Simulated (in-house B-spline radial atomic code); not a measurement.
# Yb³⁶⁺: binding energies from hole states, part 2 of 2

Aim: binding energies of the shells of Yb³⁶⁺, from runs with electrons taken out, set against the orbital energies of the parent.

Calculated with an in-house B-spline radial atomic code; Dirac-Coulomb Hartree-Fock. Aim: binding energies of the shells of Yb³⁶⁺, from runs with electrons taken out, set against the orbital energies of the parent. Earlier steps stand in the parts before.

## 8. The 3p3/2 hole

Settings, as recorded:

```ini
Z = 70
electrons = 33.0
configuration = 1s2 2s2 2p6 3s2 3p-2 3p+3 3d10 4s2 4p4
hamiltonian = dirac
method = hf
spin_polarised = False
nucleus = fermi
rms_radius = 5.3108
mass_number = 174
atomic_mass = 173.938867545
speed_of_light = 137.035999084
```

From the record:

```text
{
  "status": "converged",
  "scf [iteration, energy, orbital gradient]": [
    [1, -13072.6054128, 7.83],
    [2, -13181.4597802, 1.32],
    [3, -13184.0582877, 0.552],
    [4, -13184.5203325, 0.231],
    [5, -13184.6167378, 0.0358],
    [6, -13184.6193698, 0.000421],
    [7, -13184.6193701, 1.58e-05],
    [8, -13184.6193701, 4.25e-07]
  ],
  "energy [hartree]": {"total": -13184.6193701, "kinetic": 14733.1086076, "nuclear": -30590.2067735, "coulomb": 2894.02698328, "exact_exchange": -221.5481875},
  "breit [hartree]": {"gaunt": 15.26835, "retardation": -1.57667, "frequency_dependence": -0.2402805},
  "qed [hartree]": {"self_energy": 11.34561, "uehling": -2.007339, "wichmann_kroll": 0.07318681},
  "recoil [hartree]": 0.02723765,
  "total_with_corrections [hartree]": -13161.7292696,
  "orbitals [hartree, bohr; first row names the columns]": [
    ["name", "occ", "eps", "<r>"],
    ["1s1/2", 2.0, -2329.8776, 0.019658],
    ["2s1/2", 2.0, -450.10112, 0.082534],
    ["2p1/2", 2.0, -431.52636, 0.068666],
    ["2p3/2", 4.0, -392.70932, 0.076164],
    ["3s1/2", 2.0, -147.4372, 0.21193],
    ["3p1/2", 2.0, -139.59796, 0.2019],
    ["3p3/2", 3.0, -130.96739, 0.21318],
    ["3d3/2", 4.0, -117.66441, 0.18824],
    ["3d5/2", 6.0, -115.63298, 0.19218],
    ["4s1/2", 2.0, -67.990582, 0.43106],
    ["4p1/2", 1.3333, -64.543088, 0.42843],
    ["4p3/2", 2.6667, -61.809955, 0.44894]
  ],
  "sum_r [bohr^k]": {"-1": 437.0239, "1": 6.650147, "2": 2.135093},
  "energy_minus_base [hartree]": 127.09389,
  "energy_minus_base_with_corrections [hartree]": 126.93119
}
```

It took 0.49 s on 1 thread, shared host.

## 9. The 3d3/2 hole

Settings: those of step 8 with these lines changed.

```diff
@@ -2,3 +2,3 @@
 electrons = 33.0
-configuration = 1s2 2s2 2p6 3s2 3p-2 3p+3 3d10 4s2 4p4
+configuration = 1s2 2s2 2p6 3s2 3p6 3d-3 3d+6 4s2 4p4
 hamiltonian = dirac
```

From the record:

```text
{
  "status": "converged",
  "scf [iteration, energy, orbital gradient]": [
    [1, -13088.8593148, 7.84],
    [2, -13195.1136875, 1.3],
    [3, -13197.6221703, 0.543],
    [4, -13198.0690341, 0.228],
    [5, -13198.16215, 0.035],
    [6, -13198.1647184, 0.00035],
    [7, -13198.1647185, 1.39e-05],
    [8, -13198.1647185, 3.27e-07]
  ],
  "energy [hartree]": {"total": -13198.1647185, "kinetic": 14747.7982825, "nuclear": -30609.6254486, "coulomb": 2885.9013902, "exact_exchange": -222.238942616},
  "breit [hartree]": {"gaunt": 15.33403, "retardation": -1.594738, "frequency_dependence": -0.2515266},
  "qed [hartree]": {"self_energy": 11.36704, "uehling": -2.007429, "wichmann_kroll": 0.07319491},
  "recoil [hartree]": 0.02734364,
  "total_with_corrections [hartree]": -13175.2168105,
  "orbitals [hartree, bohr; first row names the columns]": [
    ["name", "occ", "eps", "<r>"],
    ["1s1/2", 2.0, -2329.7906, 0.01966],
    ["2s1/2", 2.0, -450.53202, 0.082537],
    ["2p1/2", 2.0, -431.72801, 0.068652],
    ["2p3/2", 4.0, -393.23558, 0.076097],
    ["3s1/2", 2.0, -147.90497, 0.2117],
    ["3p1/2", 2.0, -139.60416, 0.20181],
    ["3p3/2", 4.0, -131.15737, 0.21447],
    ["3d3/2", 3.0, -117.96342, 0.18791],
    ["3d5/2", 6.0, -116.1127, 0.19186],
    ["4s1/2", 2.0, -68.05225, 0.43072],
    ["4p1/2", 1.3333, -64.573545, 0.42818],
    ["4p3/2", 2.6667, -61.89069, 0.44682]
  ],
  "sum_r [bohr^k]": {"-1": 437.3014, "1": 6.669743, "2": 2.1425},
  "energy_minus_base [hartree]": 113.548541,
  "energy_minus_base_with_corrections [hartree]": 113.443649
}
```

Run time: 0.5 s. Hardware: 1 thread, shared host.

## 10. The 3d5/2 hole

Settings: those of step 9 with these lines changed.

```diff
@@ -2,3 +2,3 @@
 electrons = 33.0
-configuration = 1s2 2s2 2p6 3s2 3p6 3d-3 3d+6 4s2 4p4
+configuration = 1s2 2s2 2p6 3s2 3p6 3d-4 3d+5 4s2 4p4
 hamiltonian = dirac
```

From the record:

```text
{
  "status": "converged",
  "scf [iteration, energy, orbital gradient]": [
    [1, -13090.8317001, 7.84],
    [2, -13196.9692864, 1.27],
    [3, -13199.4783594, 0.53],
    [4, -13199.9251497, 0.222],
    [5, -13200.0182151, 0.0346],
    [6, -13200.0207848, 0.000348],
    [7, -13200.020785, 1.3e-05],
    [8, -13200.020785, 2.74e-07]
  ],
  "energy [hartree]": {"total": -13200.020785, "kinetic": 14753.4029152, "nuclear": -30618.7831466, "coulomb": 2887.70607657, "exact_exchange": -222.34663023},
  "breit [hartree]": {"gaunt": 15.37201, "retardation": -1.594952, "frequency_dependence": -0.250412},
  "qed [hartree]": {"self_energy": 11.36186, "uehling": -2.007375, "wichmann_kroll": 0.07319301},
  "recoil [hartree]": 0.0273376,
  "total_with_corrections [hartree]": -13177.0391216,
  "orbitals [hartree, bohr; first row names the columns]": [
    ["name", "occ", "eps", "<r>"],
    ["1s1/2", 2.0, -2329.6574, 0.01966],
    ["2s1/2", 2.0, -450.43263, 0.082542],
    ["2p1/2", 2.0, -431.80368, 0.068692],
    ["2p3/2", 4.0, -393.02407, 0.076082],
    ["3s1/2", 2.0, -147.874, 0.21172],
    ["3p1/2", 2.0, -139.86978, 0.20171],
    ["3p3/2", 4.0, -130.99142, 0.21458],
    ["3d3/2", 4.0, -117.97923, 0.18794],
    ["3d5/2", 5.0, -116.04131, 0.19193],
    ["4s1/2", 2.0, -68.044834, 0.43076],
    ["4p1/2", 1.3333, -64.589273, 0.42813],
    ["4p3/2", 2.6667, -61.872086, 0.44692]
  ],
  "sum_r [bohr^k]": {"-1": 437.4322, "1": 6.666904, "2": 2.141554},
  "energy_minus_base [hartree]": 111.692475,
  "energy_minus_base_with_corrections [hartree]": 111.621338
}
```

It took 0.5 s on 1 thread, shared host.

## 11. The 4s hole

Settings: those of step 10 with these lines changed.

```diff
@@ -2,3 +2,3 @@
 electrons = 33.0
-configuration = 1s2 2s2 2p6 3s2 3p6 3d-4 3d+5 4s2 4p4
+configuration = 1s2 2s2 2p6 3s2 3p6 3d10 4s1 4p4
 hamiltonian = dirac
```

From the record:

```text
{
  "status": "converged",
  "scf [iteration, energy, orbital gradient]": [
    [1, -13136.0135791, 7.7],
    [2, -13242.6180518, 1.36],
    [3, -13245.5306795, 0.558],
    [4, -13246.035577, 0.231],
    [5, -13246.1366388, 0.0381],
    [6, -13246.1398853, 0.000354],
    [7, -13246.1398856, 7.06e-06],
    [8, -13246.1398856, 2.16e-07]
  ],
  "energy [hartree]": {"total": -13246.1398856, "kinetic": 14788.8103093, "nuclear": -30753.7496205, "coulomb": 2945.19692248, "exact_exchange": -226.397496832},
  "breit [hartree]": {"gaunt": 15.40824, "retardation": -1.602123, "frequency_dependence": -0.2511698},
  "qed [hartree]": {"self_energy": 11.31101, "uehling": -1.998581, "wichmann_kroll": 0.07287966},
  "recoil [hartree]": 0.02721944,
  "total_with_corrections [hartree]": -13223.1724148,
  "orbitals [hartree, bohr; first row names the columns]": [
    ["name", "occ", "eps", "<r>"],
    ["1s1/2", 2.0, -2327.3652, 0.019659],
    ["2s1/2", 2.0, -448.02103, 0.082589],
    ["2p1/2", 2.0, -429.34694, 0.06871],
    ["2p3/2", 4.0, -390.69725, 0.076137],
    ["3s1/2", 2.0, -146.36992, 0.21281],
    ["3p1/2", 2.0, -138.27521, 0.20267],
    ["3p3/2", 4.0, -129.65679, 0.21556],
    ["3d3/2", 4.0, -116.22548, 0.18921],
    ["3d5/2", 6.0, -114.35081, 0.19323],
    ["4s1/2", 1.0, -67.618815, 0.43302],
    ["4p1/2", 1.3333, -63.909039, 0.43119],
    ["4p3/2", 2.6667, -61.248772, 0.45018]
  ],
  "sum_r [bohr^k]": {"-1": 439.3602, "1": 6.464276, "2": 2.000956},
  "energy_minus_base [hartree]": 65.5733742,
  "energy_minus_base_with_corrections [hartree]": 65.4880449
}
```

Run time: 0.51 s. Hardware: 1 thread, shared host.

## 12. The 4p hole

Settings: those of step 11 with these lines changed.

```diff
@@ -2,3 +2,3 @@
 electrons = 33.0
-configuration = 1s2 2s2 2p6 3s2 3p6 3d10 4s1 4p4
+configuration = 1s2 2s2 2p6 3s2 3p6 3d10 4s2 4p3
 hamiltonian = dirac
```

From the record:

```text
{
  "status": "converged",
  "scf [iteration, energy, orbital gradient]": [
    [1, -13141.2492706, 7.57],
    [2, -13247.9061298, 1.32],
    [3, -13250.7666224, 0.544],
    [4, -13251.2647846, 0.225],
    [5, -13251.3650887, 0.0371],
    [6, -13251.3682495, 0.000317],
    [7, -13251.3682497, 1.57e-05],
    [8, -13251.3682497, 2.88e-07]
  ],
  "energy [hartree]": {"total": -13251.3682497, "kinetic": 14799.084073, "nuclear": -30769.891584, "coulomb": 2947.01163638, "exact_exchange": -227.572375101},
  "breit [hartree]": {"gaunt": 15.39309, "retardation": -1.596993, "frequency_dependence": -0.248588},
  "qed [hartree]": {"self_energy": 11.35346, "uehling": -2.006261, "wichmann_kroll": 0.07314996},
  "recoil [hartree]": 0.0273082,
  "total_with_corrections [hartree]": -13228.3730841,
  "orbitals [hartree, bohr; first row names the columns]": [
    ["name", "occ", "eps", "<r>"],
    ["1s1/2", 2.0, -2327.3725, 0.019659],
    ["2s1/2", 2.0, -448.03751, 0.082574],
    ["2p1/2", 2.0, -429.3238, 0.06871],
    ["2p3/2", 4.0, -390.67219, 0.076137],
    ["3s1/2", 2.0, -146.39247, 0.21254],
    ["3p1/2", 2.0, -138.226, 0.20268],
    ["3p3/2", 4.0, -129.60866, 0.21559],
    ["3d3/2", 4.0, -116.18478, 0.18921],
    ["3d5/2", 6.0, -114.31034, 0.19324],
    ["4s1/2", 2.0, -67.363336, 0.43348],
    ["4p1/2", 1.0, -64.02666, 0.43112],
    ["4p3/2", 2.0, -61.373253, 0.44995]
  ],
  "sum_r [bohr^k]": {"-1": 439.5909, "1": 6.453477, "2": 1.988887},
  "energy_minus_base [hartree]": 60.3450101,
  "energy_minus_base_with_corrections [hartree]": 60.2873756
}
```

Run time: 0.47 s. Hardware: 1 thread, shared host.

## 13. Results

What follows sums up all 2 parts.

| hole | ΔSCF (eV) | with Breit, QED, recoil (eV) | −ε of the parent (eV) | −ε less ΔSCF (eV) |
| --- | --- | --- | --- | --- |
| 1s | 63198.2 | 62907.1 | 63253.5 | 55.31 |
| 2s | 12098.1 | 12062.6 | 12120.2 | 22.06 |
| 2p1/2 | 11584.1 | 11549.5 | 11610.1 | 26.05 |
| 2p3/2 | 10535.2 | 10512.3 | 10558.9 | 23.69 |
| 3s | 3914.75 | 3907.21 | 3919.41 | 4.66 |
| 3p1/2 | 3691.82 | 3684.90 | 3697.08 | 5.26 |
| 3p3/2 | 3458.40 | 3453.97 | 3463.18 | 4.78 |
| 3d3/2 | 3089.81 | 3086.96 | 3096.06 | 6.25 |
| 3d5/2 | 3039.31 | 3037.37 | 3045.24 | 5.94 |
| 4s | 1784.34 | 1782.02 | 1784.87 | 0.53 |
| 4p | 1642.07 | 1640.50 | - | - |

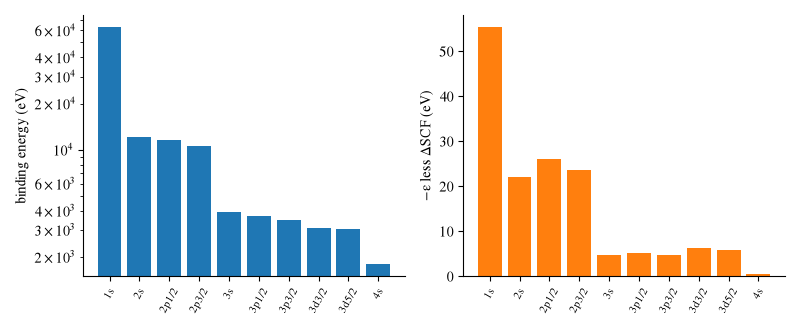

Binding energies (left) and their distance from the parent's orbital energies (right).

What this shows: Relaxation of the remaining electrons brings each binding energy under −ε, by 55.3 eV for 1s and 0.53 eV for 4s. The spin-orbit splitting of the 2p hole is 1037.21 eV with those corrections. Two partly filled shells share a symmetry and can mix in the average, which may lower the energy, in these hole states: 2p1/2; 2p3/2; 3p1/2; 3p3/2. A dash stands where an open shell is averaged over j, so that no single parent level belongs to the hole. Values are for the free ion, measured from the vacuum level.
